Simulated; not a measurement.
**What a change does: single-point calculation on Ir**

System: Ir (1 atom in the cell).
Method of run 1: DFT, PBE, PAW with the program's default frozen-core files, scalar-relativistic, spin-polarised.

The structure derives from an entry of the Crystallography Open Database. Text and figures count atoms from 1; the logs count them from 0 in places.

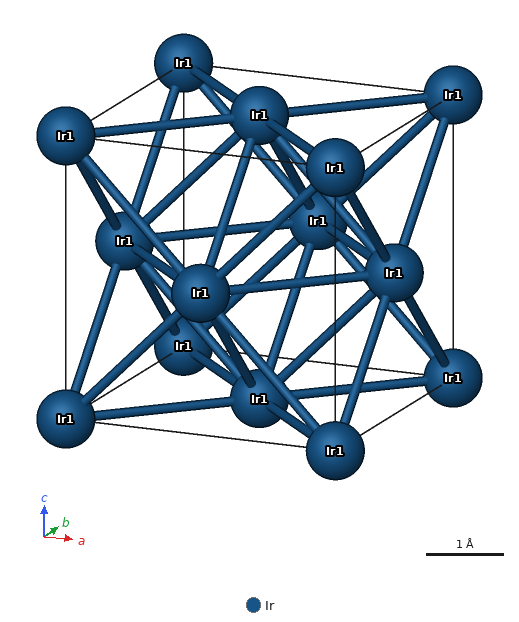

**Figure 1.** The structure (ball-and-stick view of the cell 4 times as large as that of the calculation, set on its symmetry axes, seen slightly off an axis; atoms are numbered from 1 in the order of the input). Near neighbours in the crystal (not all of them lie inside the picture): Ir has 12 Ir at 2.71 Å.

Input file, run 1:
```yaml
crystal:
  lattice:
    - [0.0, 1.9156, 1.9156]
    - [1.9156, 0.0, 1.9156]
    - [1.9156, 1.9156, 0.0]
  atoms:
    - { symbol: Ir, position: [0.0, 0.0, 0.0], spin: 0.1 }
magnetization:
  spin_polarized: true
  initial_magnetization: 0.1
  spin_locking: { lock_magnetization: hard }
kpoints:
  mp_grid: { grid: [15, 15, 15] }
scf:
  occupations: { method: fermi_dirac, width: 0.03 }
  lower_state_search: "off"
hamiltonian:
  xc: pbe
  pseudopotentials: { kind: paw }
output:
  forces: true
  stress: true
  eigenvalues: true
```

Command:
```bash
dft run input.yaml --threads 1 --pin off --max-ram 3072MiB --backend cpu --events-out ev --progress --plain --runs-dir out
```

Hardware: 1 thread of Arm Neoverse V1, 24 GiB of memory available, shared host.

Output, shortened to warnings, some set-up lines, iterations and results (run 1):
```
Warning: output.stress: scf.convergence.dr2_threshold = 1e-7 eV (the SCF's general default) is looser than the 1e-10 eV advised for a printed stress (1e-10 eV for each atom of the cell: 1). What an SCF threshold leaves in a stress goes as its square root, and in the free energy as the threshold itself, and one threshold admits the most on a small cell: of the crystals measured, under no hybrid …
Basis set: ecut = 420 eV, 283 PW (Γ), exchange–correlation on 40×40×40 points (8 copies of the dense FFT grid, shifted against one another)
Symmetry: 48 space group operations
k-points: 120 of 3375
Initial density: superposition of atomic densities (chi_scale 0.1, normalization cell)
[...]
SCF iter   1: F=—  HF=-11935.376322 eV  |F-HF|=—  |Δ(HF+E_count)|=         —  Δρ=2.50e-2 (↑2.50e-2 ↓2.45e-2)  dr2=2.42e-1  dr2_m=4.99e-4  M=0.100 μB ∫|m|=0.100 μB  β_m=0.30  …
SCF iter   2: F=—  HF=-11935.310799 eV  |F-HF|=—  |Δ(HF+E_count)|=   6.55e-2  Δρ=1.35e-2 (↑1.32e-2 ↓1.35e-2)  dr2=4.59e-2  dr2_m=2.58e-4  M=0.100 μB ∫|m|=0.100 μB  β_m=0.41  …
SCF iter   3: F=—  HF=-11935.298415 eV  |F-HF|=—  |Δ(HF+E_count)|=   1.24e-2  Δρ=5.01e-3 (↑4.60e-3 ↓5.01e-3)  dr2=2.66e-3  dr2_m=5.59e-5  M=0.100 μB ∫|m|=0.100 μB  β_m=0.65  …
SCF iter   4: F=—  HF=-11935.297911 eV  |F-HF|=—  |Δ(HF+E_count)|=   5.04e-4  Δρ=1.60e-4 (↑1.32e-4 ↓1.60e-4)  dr2=4.30e-6  dr2_m=7.54e-7  M=0.100 μB ∫|m|=0.101 μB  β_m=0.81  …
SCF iter   5: F=—  HF=-11935.297908 eV  |F-HF|=—  |Δ(HF+E_count)|=   3.12e-6  Δρ=4.52e-5 (↑4.52e-5 ↓3.40e-5)  dr2=8.66e-8  dr2_m=1.02e-7  M=0.100 μB ∫|m|=0.101 μB  β_m=0.90  …
SCF iter   6: F=-11935.297908 eV  HF=-11935.297908 eV  |F-HF|=3.30e-9  |Δ(HF+E_count)|=   1.87e-7  Δρ=6.89e-6 (↑4.81e-6 ↓6.89e-6)  dr2=1.38e-9  dr2_m=3.44e-9  M=0.100 μB …
SCF iter   7: F=-11935.297908 eV  HF=-11935.297908 eV  |F-HF|=1.36e-10  |Δ(HF+E_count)|=   4.40e-9  Δρ=1.14e-6 (↑1.14e-6 ↓9.80e-7)  dr2=1.90e-11  dr2_m=1.31e-10  M=0.100 μB …
SCF iter   8: F=-11935.297908 eV  HF=-11935.297908 eV  |F-HF|=5.46e-12  |Δ(HF+E_count)|=  1.80e-10  Δρ=6.32e-8 (↑6.32e-8 ↓4.31e-8)  dr2=2.21e-13  dr2_m=1.92e-13  M=0.100 μB …
SCF 1 converged in 8 iterations: F = -11935.297908 eV  dr2 = 2.21e-13
SCF converged after 8 iterations
Stability checked in part: among states of this total moment the steps that led to this state did not find it unstable. No probe was made; neither looks for a lower state of another moment (fixed_total_moment; see scf.lower_state_search)
Magnetization: 0.1000 μB (8.5500 up, 8.4500 down)
Absolute magnetization: 0.1008 μB (∫|ρ↑−ρ↓|, with the PAW one-centre terms)
Spin contamination: 0.0000 ħ² per cell (⟨S²⟩ above its minimum at these occupations)
Per-site moments (μB) at R_I (Å): [(0.09642659005711246, 1.1174903437837842)]
Free energy (F): -11935.297908 eV
Harris-Foulkes:  -11935.297908 eV  (|F-HF|=5.46e-12)
Internal energy: -11935.295296 eV  (E = F + TS)
E sigma→0 (E₀):  -11935.296602 eV
Entropy (-TS):   -0.002612 eV (-2.612 meV/atom)
Fermi energy:    26.058235 (↑ 26.137818, ↓ 25.978653) eV
--- Per-component energies (eV) ---
  E_band       = -79.456750
  E_kinetic    = 623.819280
  E_local      = -1056.344268  (includes V_loc(G=0)·N_el)
  E_nonlocal   = 72.609116
  E_hartree    = 406.515976
  E_xc         = -268.373329
  E_vxc        = -300.650206  (∫ρ·V_xc dr)
  E_paw        = -9223.454749  (= ΣΔE_a)
  E_vpaw       = -231.922668  (= ΣTr[D̂ρ^β])
  E_aug_tail   = 0.000053  (compensation charges beyond the density's cutoff)
  E_ewald      = -2490.067375
  E_smearing   = -0.002612  (= −TS)
  E_closure    = -0.000000  (closes the sum)
  Σ components = -11935.297908   (vs F -11935.297908, Δ=0.00e0)
--- Forces (eV/Å), atoms counted from 1 ---
  atom   1  Ir     0.00000000     0.00000000     0.00000000
  max |Σ_I F_I| component: 1.59e-32 eV/Å
--- Stress (GPa, compression-positive) ---
       11.532409       0.000000      -0.000000
        0.000000      11.532409      -0.000000
       -0.000000       0.000000      11.532409
  P = ⅓ Tr σ = 11.5324 GPa (115.324 kbar)
```

For run 2 the input was changed thus:
```diff
-    - { symbol: Ir, position: [0.0, 0.0, 0.0], spin: 0.1 }
+    - { symbol: Ir, position: [0.0, 0.0, 0.0], spin: 0.35 }
-  initial_magnetization: 0.1
+  initial_magnetization: 0.35
```

Predict how the results change.

The total moment is fixed by the input in run 1 and run 2, so the state need not be the lowest. With the same functional and potentials, run 2 lies 55.6 meV per atom higher. The net moment of the cell goes from 0.10 to 0.35 μB. The pressure goes from 11.53 to 13.07 GPa. The SCF takes 7 iterations against 8.

Output, shortened to warnings, some set-up lines, iterations and results (run 2):
```
Warning: output.stress: scf.convergence.dr2_threshold = 1e-7 eV (the SCF's general default) is looser than the 1e-10 eV advised for a printed stress (1e-10 eV for each atom of the cell: 1). What an SCF threshold leaves in a stress goes as its square root, and in the free energy as the threshold itself, and one threshold admits the most on a small cell: of the crystals measured, under no hybrid …
Basis set: ecut = 420 eV, 283 PW (Γ), exchange–correlation on 40×40×40 points (8 copies of the dense FFT grid, shifted against one another)
Symmetry: 48 space group operations
k-points: 120 of 3375
Initial density: superposition of atomic densities (chi_scale 0.1, normalization cell)
[...]
SCF iter   1: F=—  HF=-11935.313977 eV  |F-HF|=—  |Δ(HF+E_count)|=         —  Δρ=2.60e-2 (↑2.60e-2 ↓2.41e-2)  dr2=2.33e-1  dr2_m=6.27e-3  M=0.350 μB ∫|m|=0.350 μB  β_m=0.30  …
SCF iter   2: F=—  HF=-11935.252557 eV  |F-HF|=—  |Δ(HF+E_count)|=   6.14e-2  Δρ=1.41e-2 (↑1.35e-2 ↓1.41e-2)  dr2=4.36e-2  dr2_m=3.18e-3  M=0.350 μB ∫|m|=0.350 μB  β_m=0.41  …
SCF iter   3: F=—  HF=-11935.242327 eV  |F-HF|=—  |Δ(HF+E_count)|=   1.02e-2  Δρ=5.60e-3 (↑4.37e-3 ↓5.60e-3)  dr2=2.42e-3  dr2_m=6.35e-4  M=0.350 μB ∫|m|=0.350 μB  β_m=0.65  …
SCF iter   4: F=—  HF=-11935.242298 eV  |F-HF|=—  |Δ(HF+E_count)|=   2.86e-5  Δρ=3.48e-4 (↑2.47e-4 ↓3.48e-4)  dr2=7.66e-6  dr2_m=8.73e-6  M=0.350 μB ∫|m|=0.351 μB  β_m=0.82  …
SCF iter   5: F=—  HF=-11935.242304 eV  |F-HF|=—  |Δ(HF+E_count)|=   5.66e-6  Δρ=9.81e-5 (↑9.35e-5 ↓9.81e-5)  dr2=5.62e-8  dr2_m=1.11e-6  M=0.350 μB ∫|m|=0.351 μB  β_m=0.91  …
SCF iter   6: F=-11935.242306 eV  HF=-11935.242306 eV  |F-HF|=1.11e-8  |Δ(HF+E_count)|=   1.67e-6  Δρ=1.17e-5 (↑8.75e-6 ↓1.17e-5)  dr2=1.81e-9  dr2_m=1.23e-8  M=0.350 μB …
SCF iter   7: F=-11935.242306 eV  HF=-11935.242306 eV  |F-HF|=9.09e-12  |Δ(HF+E_count)|=   1.48e-8  Δρ=5.39e-7 (↑4.35e-7 ↓5.39e-7)  dr2=2.30e-11  dr2_m=1.59e-11  M=0.350 μB …
SCF 1 converged in 7 iterations: F = -11935.242306 eV  dr2 = 2.30e-11
SCF converged after 7 iterations
Stability checked in part: among states of this total moment the steps that led to this state did not find it unstable. No probe was made; neither looks for a lower state of another moment (fixed_total_moment; see scf.lower_state_search)
Magnetization: 0.3500 μB (8.6750 up, 8.3250 down)
Absolute magnetization: 0.3514 μB (∫|ρ↑−ρ↓|, with the PAW one-centre terms)
Spin contamination: 0.0002 ħ² per cell (⟨S²⟩ above its minimum at these occupations)
Per-site moments (μB) at R_I (Å): [(0.3333093400158847, 1.1174903437837842)]
Free energy (F): -11935.242306 eV
Harris-Foulkes:  -11935.242306 eV  (|F-HF|=9.09e-12)
Internal energy: -11935.238276 eV  (E = F + TS)
E sigma→0 (E₀):  -11935.240291 eV
Entropy (-TS):   -0.004029 eV (-4.029 meV/atom)
Fermi energy:    25.942830 (↑ 26.231112, ↓ 25.654548) eV
--- Per-component energies (eV) ---
  E_band       = -79.226196
  E_kinetic    = 623.979929
  E_local      = -1056.654206  (includes V_loc(G=0)·N_el)
  E_nonlocal   = 72.691116
  E_hartree    = 406.709280
  E_xc         = -268.393209
  E_vxc        = -300.675618  (∫ρ·V_xc dr)
  E_paw        = -9223.503862  (= ΣΔE_a)
  E_vpaw       = -231.985998  (= ΣTr[D̂ρ^β])
  E_aug_tail   = 0.000053  (compensation charges beyond the density's cutoff)
  E_ewald      = -2490.067375
  E_smearing   = -0.004029  (= −TS)
  E_closure    = 0.000000  (closes the sum)
  Σ components = -11935.242306   (vs F -11935.242306, Δ=0.00e0)
--- Forces (eV/Å), atoms counted from 1 ---
  atom   1  Ir    -0.00000000     0.00000000    -0.00000000
  max |Σ_I F_I| component: 8.22e-33 eV/Å
--- Stress (GPa, compression-positive) ---
       13.071652      -0.000000       0.000000
        0.000000      13.071652       0.000000
       -0.000000      -0.000000      13.071652
  P = ⅓ Tr σ = 13.0717 GPa (130.717 kbar)
```

The two runs side by side:

```csv
quantity,run 1,run 2
outcome,converged,converged
free energy per atom (eV),−11935.2979,−11935.2423
"energy per atom, smearing taken to zero (eV)",−11935.2966,−11935.2403
net moment of the cell (μB),0.10,0.35
absolute moment of the cell (μB),0.10,0.35
pressure (GPa),11.53,13.07
largest force (eV/Å),0.000,0.000
SCF iterations,8,7
irreducible k-points,120,120
plane waves at Γ,283,283
wall time (shared host),3.6 s,3.5 s
```

For both runs: Warnings: the SCF threshold is looser than advised for the printed stress. Spin–orbit coupling is left out, which matters for Ir. For run 1: The cell is under a pressure of 11.5 GPa at this level, so it is not at its equilibrium volume. For run 2: The cell is under a pressure of 13.1 GPa at this level, so it is not at its equilibrium volume.
